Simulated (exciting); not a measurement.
**Energy of BeB along an even scaling of the cell**

System: BeB (2 atoms in the cell).
Method: Kohn-Sham DFT of a periodic cell, PBE, all-electron LAPW+lo, shipped species files, no spin polarisation (exciting sodium).

The 7 runs differ only in the geometry, by an even scaling of the cell at fixed fractional positions. The structure was made by swapping elements on the sites of another compound; it need not be a known phase.

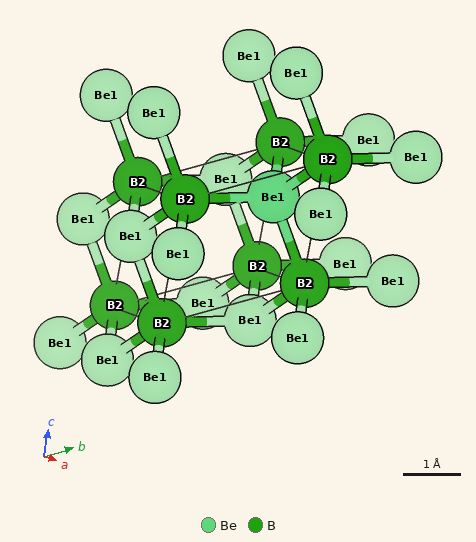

Figure 1. The structure of run 4 (ball-and-stick view of the cell of the calculation, seen slightly off an axis; neighbours outside the cell are drawn fainter; atoms are numbered from 1 in the order of the input). An atom can appear more than once, as a periodic image.

**Input of run 4**
```
<input>
  <title>BeB</title>
  <structure speciespath="./" tshift="false">
    <crystal scale="1">
      <basevect>2.562548012387 1.479487785697 4.107954245215</basevect>
      <basevect>-2.562548012387 1.479487785697 4.107954245215</basevect>
      <basevect>0.000000000000 -2.958975571393 4.107954245215</basevect>
    </crystal>
    <species speciesfile="Be.xml" rmt="1.45">
      <atom coord="0.755692660000 0.755692660000 0.755692660000"/>
    </species>
    <species speciesfile="B.xml" rmt="1.45">
      <atom coord="0.011306030000 0.011306030000 0.011306030000"/>
    </species>
  </structure>
  <groundstate do="fromscratch" ngridk="12 12 12" rgkmax="7" gmaxvr="14" lmaxapw="10" lmaxmat="10" lmaxvr="8" xctype="GGA_PBE" stype="Fermi Dirac" swidth="0.00183747" nempty="10" ValenceRelativity="iora*" epsengy="1e-05" epspot="1e-05" maxscl="60" tforce="true" outputlevel="normal"/>
  <properties>
    <chargedensityplot>
      <plot3d>
        <box grid="14 14 14">
          <origin coord="0 0 0"/>
          <point coord="1 0 0"/>
          <point coord="0 1 0"/>
          <point coord="0 0 1"/>
        </box>
      </plot3d>
    </chargedensityplot>
    <elfplot>
      <plot3d>
        <box grid="14 14 14">
          <origin coord="0 0 0"/>
          <point coord="1 0 0"/>
          <point coord="0 1 0"/>
          <point coord="0 0 1"/>
        </box>
      </plot3d>
    </elfplot>
    <exccplot>
      <plot3d>
        <box grid="14 14 14">
          <origin coord="0 0 0"/>
          <point coord="1 0 0"/>
          <point coord="0 1 0"/>
          <point coord="0 0 1"/>
        </box>
      </plot3d>
    </exccplot>
  </properties>
</input>
```

Command:
```bash
OMP_NUM_THREADS=1 exciting_smp
```

Lattice vectors (Å) and fractional positions of run 4:
```
   1.356042    0.782911    2.173836
  -1.356042    0.782911    2.173836
   0.000000   -1.565822    2.173836
Be  0.755693  0.755693  0.755693
B   0.011306  0.011306  0.011306
```

Run 3 has the same physical settings and fractional positions; its lattice vectors (Å) are:
```
   1.346941    0.777657    2.159246
  -1.346941    0.777657    2.159246
   0.000000   -1.555313    2.159246
```

**Results, with one run withheld**

| run | volume per atom (Å³) | free energy per atom, from the lowest run given (meV) |
| --- | --- | --- |
| 1 | 6.508 | 472.11 |
| 2 | 6.647 | 377.75 |
| 3 | 6.785 | ? |
| 4 | 6.924 | 209.19 |
| 5 | 7.062 | 134.04 |
| 6 | 7.201 | 64.45 |
| 7 | 7.339 | 0.00 |

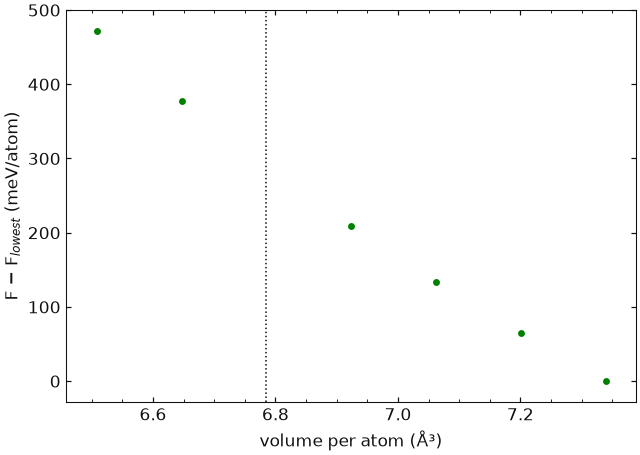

Figure 2. Free energy per atom of the runs given; the dotted line marks run 3.

Estimate the energy of run 3 from the others.

A cubic polynomial in V^(−2/3) (the Birch–Murnaghan form), fitted to the 6 runs given, misses them by at most 0.18 meV per atom. With x = V^(−2/3) − 0.27494 Å⁻², it reads F = 202.12 + 21201 x + 1.2279e+05 x² − 3.8615e+05 x³ (meV per atom). At run 3 it gives 290.61 meV per atom, and the run itself gives 290.28. The fit has no minimum inside this range.

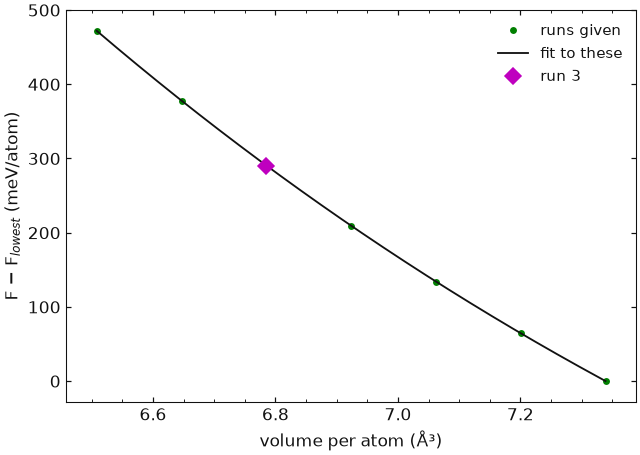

Figure 3. The fit and the withheld run.

**Some lines of the output (run 3)**
```
[...]
 Fermi energy                               :         0.28038321
 DOS at Fermi energy (states/Ha/cell)       :        26.57841301
 Absolute change in total energy   (target) :  0.659521E-05  ( 0.100000E-04)
 Total energy                               :       -39.43708312
 Fermi energy                               :         0.28038309
 DOS at Fermi energy (states/Ha/cell)       :        26.57830965
 Absolute change in total energy   (target) :  0.297767E-05  ( 0.100000E-04)
 Total energy                               :       -39.43708224
 Fermi energy                               :         0.28038312
 DOS at Fermi energy (states/Ha/cell)       :        26.57834761
 Absolute change in total energy   (target) :  0.872811E-06  ( 0.100000E-04)
 Total energy                               :       -39.43708233
 Fermi energy                               :         0.28038311
 DOS at Fermi energy (states/Ha/cell)       :        26.57835680
```

Wall times with 2 atoms in the input: PBE equation of state (6 runs), 3 to 4.2 min each; PBE single point, 4.5 min. They ran on one thread of Arm Neoverse V2. The times give a sense of scale, and aren't a controlled comparison. The hosts were shared with other jobs, which can slow a run.
